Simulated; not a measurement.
# From PBE to G0W0: ZrBrN (layers cut from the bulk crystal), part 2 of 3

Wanted: the gap of ZrBrN (layers cut from the bulk crystal) with a many-body correction, and the time that it takes.

PBE, then G0W0 on it, plane waves, PAW. Known limits of the many-body steps: finite bands, screening cutoff and k mesh; no spin-orbit coupling in G0W0; screening cutoff under 40 eV in some runs.

So far: Starting point; Relaxation.

## Step 3: Bands along the symmetry lines

Levels along a band path and on the mesh show where this functional puts the band edges.

This step: DFT, PBE, plane waves, PAW.

The cell differs from the one that the last finished run ended in (c 60.600 → 55.800 Å).

Contents of input.yaml:

```yaml
crystal:
  lattice:
    - [3.6347174563, 1.0e-10, 0.0]
    - [-1.8173587282, 3.1477576527, 0.0]
    - [0.0, 0.0, 55.8]
  atoms:
    - { symbol: Br, position: [0.6076301933, 0.3923698067, 0.3537581627] }
    - { symbol: Zr, position: [0.9409635267, 0.0590364733, 0.3893191764] }
    - { symbol: "N", position: [0.27429686, 0.72570314, 0.3970619438] }
    - { symbol: "N", position: [0.9409635267, 0.0590364733, 0.4281255947] }
    - { symbol: Zr, position: [0.27429686, 0.72570314, 0.4358653551] }
    - { symbol: Br, position: [0.6076301933, 0.3923698067, 0.471304334] }
    - { symbol: Br, position: [0.9409635267, 0.0590364733, 0.528695666] }
    - { symbol: Zr, position: [0.27429686, 0.72570314, 0.5641346449] }
    - { symbol: "N", position: [0.6076301933, 0.3923698067, 0.5718744053] }
    - { symbol: "N", position: [0.27429686, 0.72570314, 0.6029380562] }
    - { symbol: Zr, position: [0.6076301933, 0.3923698067, 0.6106808236] }
    - { symbol: Br, position: [0.9409635267, 0.0590364733, 0.6462418373] }
  periodic: [true, true, false]
kpoints:
  mp_grid: { grid: [6, 6, 1] }
  band_path:
    path:
      - [0, 0, 0]
      - [0.5, 0, 0]
      - [0.3333333333333, 0.3333333333333, 0]
      - [0, 0, 0]
    npoints: 10
hamiltonian:
  xc: pbe
scf:
  occupations: { method: fermi_dirac, width: 0.02 }
  n_extra_bands: 8
output:
  eigenvalues: true
  forces: true
  stress: true
  write_density: true
  write_potential: true
  elf: true
  volumetric_format: npy
```

Command:

```sh
> dft run input.yaml --threads 4 --pin off --max-ram 17510MiB --backend cpu --events-out ev --progress --plain --runs-dir out
```

Numbers of over 12 decimals in the logs are rounded to 6 here.

Output:

```text
[...]
Crystal: 12 atoms, lattice volume = 638.420 Å³
Basis set: ecut = 420 eV, 12295 PW (Γ), exchange–correlation on 50×50×750 points (8 copies of the dense FFT grid, shifted against one another)
Bands: 56, of which v1, the nominal top of the filled ones, is band 48 counted from 1 (47 counted from 0)
Symmetry: 12 space group operations
[...]
k-points: 7 of 36
[...]
SCF iter   1: F=—  HF=-29423.834468 eV  |F-HF|=—  |Δ(HF+E_count)|=         —  Δρ=1.86e-3  dr2=4.06e-2  ethr=1.77e-3  ⟨swp⟩=13.1  Hψ=2568  notcnv=0
[...]
SCF iter   9: F=-29423.840743 eV  HF=-29423.840743 eV  |F-HF|=3.79e-9  |Δ(HF+E_count)|=   1.92e-7  Δρ=1.50e-6  dr2=1.92e-8  ethr=1.04e-10  ⟨swp⟩=27.3  Hψ=4743  notcnv=0
SCF 1 converged in 9 iterations: F = -29423.840743 eV  dr2 = 1.92e-8
[...]
NSCF: frozen V_eff on 31 k-points
SCF converged after 9 iterations
Free energy (F): -29423.840743 eV
[...]
Internal energy: -29423.840743 eV  (E = F + TS)
E sigma→0 (E₀):  -29423.840743 eV
Fermi energy:    -5.406923 eV
[...]
--- Forces (eV/Å), atoms counted from 1 ---
  atom   1  Br    -0.00000000    -0.00000000    -0.12202350
  atom   2  Zr    -0.00000000    -0.00000000    -0.08999044
  atom   3  N      0.00000000     0.00000000    -0.02041002
  atom   4  N     -0.00000000    -0.00000000     0.01195001
  atom   5  Zr     0.00000000     0.00000000     0.03414146
  atom   6  Br     0.00000000     0.00000000     0.03092083
  atom   7  Br     0.00000000    -0.00000000    -0.03092083
  atom   8  Zr    -0.00000000    -0.00000000    -0.03414146
  atom   9  N      0.00000000     0.00000000    -0.01195001
  atom  10  N     -0.00000000    -0.00000000     0.02041002
  atom  11  Zr     0.00000000     0.00000000     0.08999044
  atom  12  Br     0.00000000     0.00000000     0.12202350
  max |Σ_I F_I| component: 1.06e-16 eV/Å
--- 2D stress c σ (N/m, compression-positive) ---
        5.143773       0.000000       0.000000
        0.000000       5.143773       0.000000
        0.000000       0.000000       0.000000
  P = ½ c Tr σ = 5.1438 N/m
--- Band table (eV; the first three rows and the last of 7) ---
  k-point 0: bands = [... 44 lower, -6.7748, -6.7748, -6.3876, -6.1727, -3.5839, -3.5839, -3.5821, -3.5821, ... 4 higher]
  k-point 1: bands = [... 44 lower, -7.0350, -6.9795, -6.4427, -6.4039, -3.3983, -3.3888, -3.3078, -3.2580, ... 4 higher]
  k-point 2: bands = [... 44 lower, -7.3938, -7.3361, -6.9638, -6.8934, -3.1206, -3.0961, -2.8518, -2.7597, ... 4 higher]
  k-point 6: bands = [... 44 lower, -7.7348, -7.7348, -6.6590, -6.6590, -4.6134, -4.6134, -3.5066, -3.5066, ... 4 higher]
```

The job ended after 16 s (4 threads of Arm Neoverse V1, shared host; peak memory 1.5 GiB).

Reading the cycles: dr2 is the Hartree energy of the density residual (eV), the measure of convergence; HF is the Harris–Foulkes estimate of the energy, which meets the free energy F at convergence.

This step gave:

| Quantity | Value |
| --- | --- |
| filled bands | 48 |
| gap | 1.559 eV |
| valence top at | Γ |
| conduction bottom at | K |
| least direct gap | 2.046 eV |
| cell height | 55.80 Å |
| thickness between outer atoms | 16.32 Å |
| ionisation potential (top face) | 6.173 eV |
| electron affinity (top face) | 4.613 eV |

Over mesh and path the gap is 1.559 eV, from k = Γ to k = (0.333, 0.333, 0.000). The least direct gap found is 2.046 eV, at k = (0.333, 0.333, 0.000).

Electronic bands along the path, in eV, zero at the top of the highest nominally filled band:

```
point  band 45  band 46  band 47  band 48  band 49  band 50  band 51  band 52
    Γ    -0.60    -0.60    -0.21     0.00     2.59     2.59     2.59     2.59
    M    -1.08    -1.08    -0.99    -0.90     3.04     3.06     3.23     3.24
    K    -1.56    -1.56    -0.49    -0.49     1.56     1.56     2.67     2.67
    Γ    -0.60    -0.60    -0.21     0.00     2.59     2.59     2.59     2.59
```

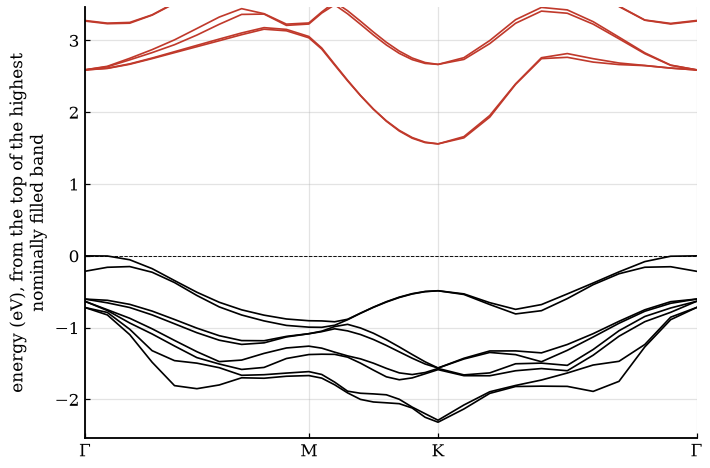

Electronic bands along the path; lines of filled and empty bands in two colours.

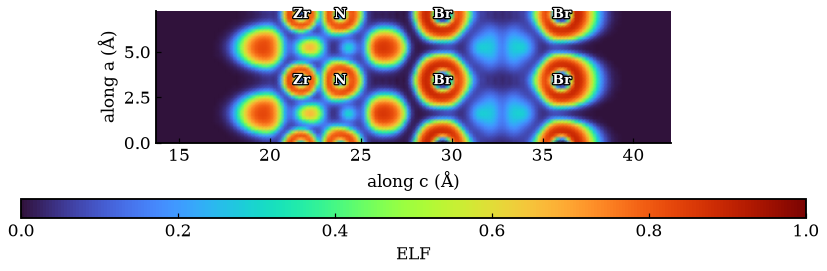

ELF in the ca plane at fractional y = 0.059, with atoms of Zr and N and Br within 0.2 Å of it. It is the smooth field of the valence electrons, not physical close to the nuclei. The far vacuum is left out of the map.

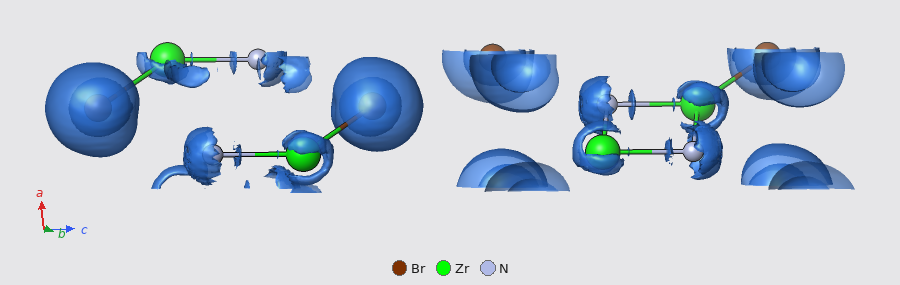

Surface of ELF = 0.82. Bonds to atoms that aren't drawn are left out.

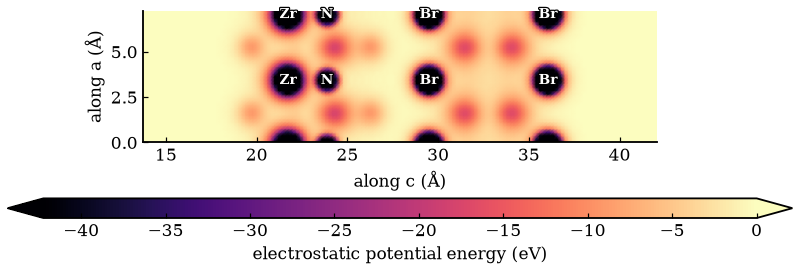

Electrostatic potential energy in the ca plane at fractional y = 0.059, with atoms of Zr and N and Br within 0.2 Å of it. With pseudopotentials it is smooth inside the atoms' cores, unlike the true potential. The far vacuum is left out of the map.

## Step 4: The quasiparticle correction

G0W0 replaces the xc potential by a self-energy built once from the orbitals of the start. Levels are corrected in the window of bands that the input names, at points of the mesh.

This step: G0W0 on PBE, plane waves, PAW.

input.yaml, the sections that differ from step 3:

```yaml
kpoints:
  mp_grid: { grid: [6, 6, 1] }
scf:
  occupations: { method: fixed }
  convergence: { dr2_threshold: 1.0e-10 }
gw:
  n_empty_bands: 437
  ecut_chi: 45.0
  qp_bands: [v4, c4]
  qp_kpoints: band_edges
  screening: { model: contour_deformation }
# crystal, hamiltonian: as in step 3
# output: removed
```

Output:

```text
[...]
Crystal: 12 atoms, lattice volume = 638.420 Å³
Basis set: ecut = 420 eV, 12295 PW (Γ)
Bands: 60, of which v1, the nominal top of the filled ones, is band 48 counted from 1 (47 counted from 0)
Symmetry: 12 space group operations
[...]
k-points: 7 of 36
[...]
SCF iter   1: F=—  HF=-29423.832514 eV  |F-HF|=—  |Δ(HF+E_count)|=         —  Δρ=1.82e-3  dr2=3.94e-2  ethr=1.77e-3  ⟨swp⟩=7.1  Hψ=2083  notcnv=0  defer=64
[...]
SCF iter  12: F=-29423.841455 eV  HF=-29423.841455 eV  |F-HF|=4.07e-10  |Δ(HF+E_count)|=  8.73e-11  Δρ=3.75e-8  dr2=2.97e-11  ethr=1.00e-12  ⟨swp⟩=20.9  Hψ=2212  notcnv=0
SCF 1 converged in 12 iterations: F = -29423.841455 eV  dr2 = 2.97e-11
[...]
G₀W₀ screening: q 1/7
[... further progress lines ...]
SCF converged after 12 iterations
Free energy (F): -29423.841455 eV
[...]
Internal energy: -29423.841455 eV  (E = F + TS)
E sigma→0 (E₀):  -29423.841455 eV
Fermi energy:    -6.172582 eV
[...]
--- Band table (eV; the first three rows and the last of 7) ---
  k-point 0: bands = [... 44 lower, -6.7746, -6.7746, -6.3875, -6.1726, -3.5837, -3.5837, -3.5819, -3.5819, ... 8 higher]
  k-point 1: bands = [... 44 lower, -7.0348, -6.9793, -6.4425, -6.4037, -3.3982, -3.3886, -3.3076, -3.2579, ... 8 higher]
  k-point 2: bands = [... 44 lower, -7.3936, -7.3359, -6.9636, -6.8932, -3.1205, -3.0959, -2.8516, -2.7596, ... 8 higher]
  k-point 6: bands = [... 44 lower, -7.7347, -7.7347, -6.6588, -6.6588, -4.6132, -4.6132, -3.5064, -3.5064, ... 8 higher]
--- G₀W₀: contour deformation, 6 samples at zero and on the imaginary axis and 2 off it, 36 q-points, 437 empty bands' worth ---
  eigenvalues of the whole cell's RPA ε∞ on this k-mesh (on a slab, of 1 + 4πα/V) = 1.2746, 2.9421, 2.9421; static W/v taken at q = 0 is 0.452116
  gw.qp_kpoints: band_edges: 6 of 7 stored k-points solved, in 1 pass; an edge of the gap read off the rows below is read off those points alone
    valence top: of the k-points left out ik 4 came nearest to being solved in a further pass, in band 48 (counted from 1, as in the quasiparticle table): it holds the edge there only if its correction is more favourable than any solved in that band by at least 0.406 eV; those differ by 0.259 eV
    conduction bottom: of the k-points left out ik 4 came nearest to being solved in a further pass, in band 49 (counted from 1, as in the quasiparticle table): it holds the edge there only if its correction is more favourable than any solved in that band by at least 1.206 eV; those differ by 0.157 eV
    ik  band        ε_KS         Σx   Σc(E_QP)       V_xc       Z   E_QP_lin       E_QP  E_QP is
     0    45     -6.7746   -20.3520     2.7331   -17.0486  0.7799    -7.3501    -7.3449  root
     0    46     -6.7746   -20.3520     2.7331   -17.0486  0.7799    -7.3501    -7.3449  root
     0    47     -6.3875   -20.1545     2.8247   -17.3637  0.7658    -6.3535    -6.3535  root
     0    48     -6.1726   -20.3786     2.7709   -17.6490  0.7692    -6.1312    -6.1312  root
     0    49     -3.5837   -10.5522    -4.7763   -16.5289  0.7792    -2.3569    -2.3833  root
     0    50     -3.5837   -10.5522    -4.7763   -16.5289  0.7792    -2.3569    -2.3833  root
     0    51     -3.5819   -10.5535    -4.7759   -16.5296  0.7792    -2.3553    -2.3817  root
     0    52     -3.5819   -10.5535    -4.7759   -16.5296  0.7792    -2.3553    -2.3817  root
     1    45     -7.0348   -20.0995     2.7395   -16.7887  0.7751    -7.6117    -7.6061  root
     1    46     -6.9793   -20.1659     2.7370   -16.8805  0.7772    -7.5325    -7.5276  root
     1    47     -6.4425   -20.2551     2.7328   -17.4535  0.7685    -6.5114    -6.5113  root
     1    48     -6.4037   -20.2654     2.7180   -17.4906  0.7691    -6.4605    -6.4604  root
     1    49     -3.3982   -11.0229    -4.6556   -16.8792  0.7776    -2.1706    -2.1975  root
     1    50     -3.3886   -11.0457    -4.6538   -16.9009  0.7774    -2.1601    -2.1872  root
     1    51     -3.3076   -10.8577    -4.4051   -16.4317  0.7801    -2.1145    -2.1388  root
     1    52     -3.2579   -11.0257    -4.3954   -16.6060  0.7786    -2.0476    -2.0730  root
     2    45     -7.3936   -20.2046     2.9082   -16.9001  0.7665    -7.7927    -7.7899  root
     2    46     -7.3359   -20.2195     2.8821   -16.9384  0.7688    -7.7376    -7.7350  root
     2    47     -6.9636   -20.2662     2.9386   -17.2162  0.7637    -7.0752    -7.0749  root
     2    48     -6.8932   -20.4152     2.9599   -17.3619  0.7639    -6.9868    -6.9866  root
     2    49     -3.1205   -11.3149    -4.6826   -17.2286  0.7740    -1.8582    -1.8893  root
     2    50     -3.0959   -11.3743    -4.6879   -17.2977  0.7734    -1.8289    -1.8604  root
     2    51     -2.8516   -11.0804    -4.3454   -16.6193  0.7756    -1.6302    -1.6581  root
     2    52     -2.7596   -11.2732    -4.3704   -16.8625  0.7721    -1.5097    -1.5407  root
     3    45     -7.2576   -21.3484     3.2328   -18.2698  0.7554    -7.1038    -7.1034  root
     3    46     -7.2567   -21.3440     3.2287   -18.2691  0.7554    -7.1033    -7.1029  root
     3    47     -7.1656   -20.6721     3.1628   -17.4930  0.7570    -7.1819    -7.1819  root
     3    48     -7.0762   -20.7800     3.1354   -17.6381  0.7585    -7.0827    -7.0827  root
     3    49     -3.1357   -10.5621    -4.1343   -15.8014  0.7808    -2.0084    -2.0306  root
     3    50     -3.1174   -10.6668    -4.1256   -15.9077  0.7800    -1.9793    -2.0021  root
     3    51     -2.9442   -11.2886    -4.9081   -17.4653  0.7683    -1.6383    -1.6755  root
     3    52     -2.9294   -11.3162    -4.9158   -17.5031  0.7680    -1.6206    -1.6583  root
     5    45     -7.4115   -20.5417     3.1435   -17.3377  0.7558    -7.4720    -7.4720  root
     5    46     -7.3361   -20.6625     3.1162   -17.5011  0.7576    -7.3814    -7.3813  root
     5    47     -6.9687   -21.1580     3.1673   -18.0638  0.7596    -6.8958    -6.8957  root
     5    48     -6.9232   -21.1291     3.1375   -18.0421  0.7608    -6.8727    -6.8726  root
     5    49     -3.9106   -11.0797    -4.0356   -16.2621  0.7840    -2.7428    -2.7638  root
     5    50     -3.8956   -11.1199    -4.0532   -16.3270  0.7834    -2.7202    -2.7417  root
     5    51     -2.9719   -10.7818    -4.5751   -16.5281  0.7762    -1.7738    -1.8006  root
     5    52     -2.9245   -10.8249    -4.6612   -16.6719  0.7741    -1.7101    -1.7387  root
     6    45     -7.7347   -20.3717     3.2209   -16.9425  0.7554    -7.9437    -7.9429  root
     6    46     -7.7347   -20.3717     3.2209   -16.9425  0.7554    -7.9437    -7.9429  root
     6    47     -6.6588   -21.5295     3.2248   -18.4702  0.7612    -6.4937    -6.4933  root
     6    48     -6.6588   -21.5295     3.2248   -18.4702  0.7612    -6.4937    -6.4933  root
     6    49     -4.6132   -11.3109    -3.6645   -16.0492  0.7906    -3.5237    -3.5395  root
     6    50     -4.6132   -11.3109    -3.6645   -16.0492  0.7906    -3.5237    -3.5395  root
     6    51     -3.5064   -10.4854    -4.5277   -16.1379  0.7832    -2.3591    -2.3817  root
     6    52     -3.5064   -10.4854    -4.5277   -16.1379  0.7832    -2.3591    -2.3817  root
```

Run time: 7.3 min. Hardware: 4 threads; peak memory 4.6 GiB.

This step gave:

| Quantity | Value |
| --- | --- |
| bands summed | 485 |
| plane waves in the screening matrix | 355 |
| q-points in the mesh | 36 |
| G0W0 gap over the corrected points | 2.592 eV |
| k of the valence top | 0, 0, 0 |
| k of the conduction bottom | 0.3333, 0.3333, 0 |
| starting gap on the mesh | 1.559 eV |
| Z at the valence top | 0.7692 |
| Z at the conduction bottom | 0.7906 |
| least direct G0W0 gap over the corrected points | 2.954 eV |

Over 6 of 7 irreducible mesh points the G0W0 gap is 2.592 eV, from k = Γ to k = (0.333, 0.333, 0.000). The PBE gap of this run on the mesh is 1.559 eV. The two states that bound the G0W0 gap lie that far apart at the start, so the correction of the gap is 2.592 − 1.559 = +1.033 eV.

Labels follow the order of the start: v1 is the top filled band, c1 the lowest empty one; levels that stay degenerate share a row, the window can cut a multiplet, doubted levels are not marked in this list, bands outside the window were not corrected, and the list may be a part of the corrected levels. The levels before and after the correction (eV, zero at the valence-band top of each column):

```
           conduction bottom  valence top
Kohn-Sham               1.56         0.00
     G0W0               2.59         0.00
```

```
                           level  occupation  energy (eV)
Kohn-Sham                   Γ v3           2       -0.602
Kohn-Sham                   Γ v2           2       -0.215
Kohn-Sham                   Γ v1           2        0.000
Kohn-Sham                Γ c1-c3           0        2.589
Kohn-Sham     (0.333 0.333 0) v3           2       -1.562
Kohn-Sham  (0.333 0.333 0) v2-v1           2       -0.486
Kohn-Sham  (0.333 0.333 0) c1-c2           0        1.559
Kohn-Sham     (0.333 0.333 0) c3           0        2.666
     G0W0                   Γ v3           2       -1.214
     G0W0                   Γ v2           2       -0.222
     G0W0                   Γ v1           2        0.000
     G0W0                Γ c1-c3           0        3.748
     G0W0     (0.333 0.333 0) v3           2       -1.812
     G0W0  (0.333 0.333 0) v2-v1           2       -0.362
     G0W0  (0.333 0.333 0) c1-c2           0        2.592
     G0W0     (0.333 0.333 0) c3           0        3.749
```

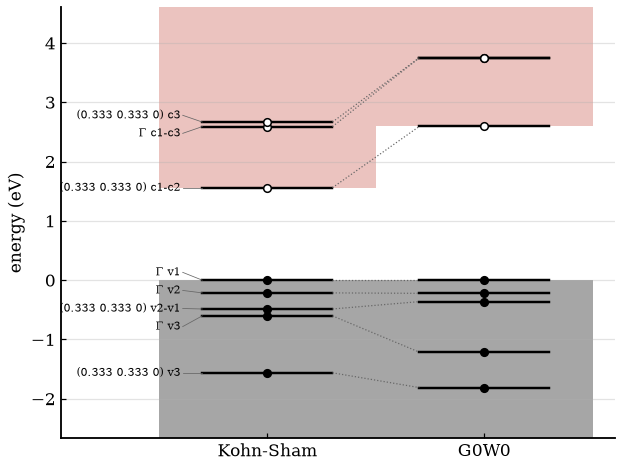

Levels before and after the correction. Shaded: valence and conduction bands. Filled marks are occupied levels, open marks empty ones.

The parts of the quasiparticle energy for the two states that bound the G0W0 gap, in eV on the run's own scale (QP = start + Σx + Σc − Vxc, with Σc at the quasiparticle energy):

```
             edge                      k  band   start       Σx      Σc      Vxc      Z      QP
      valence top                      Γ    48  −6.173  −20.379   2.771  −17.649  0.769  −6.131
conduction bottom  (0.333, 0.333, 0.000)    49  −4.613  −11.311  −3.664  −16.049  0.791  −3.539
```

(Part 2 of 3 ends here.)

[Paths, hosts, dates, memory and timing lines, banners, echoed tables and standing remarks are left out of the program output.]

[Logs are printed without paths, hosts, clocks, repeated set-up lines and the standing remarks that a program may print on its own settings, such as how far it seeks lower states.]

[Runs of the session that timed out or met a known fault of the program may be left out.]

[Cells called generated may have been cut or substituted from an entry of the Crystallography Open Database or the Materials Project.]

[Hosts, paths, dates, database ids (printed as entryN), source tags and the programs' standing remarks are cut or masked in the printed files.]
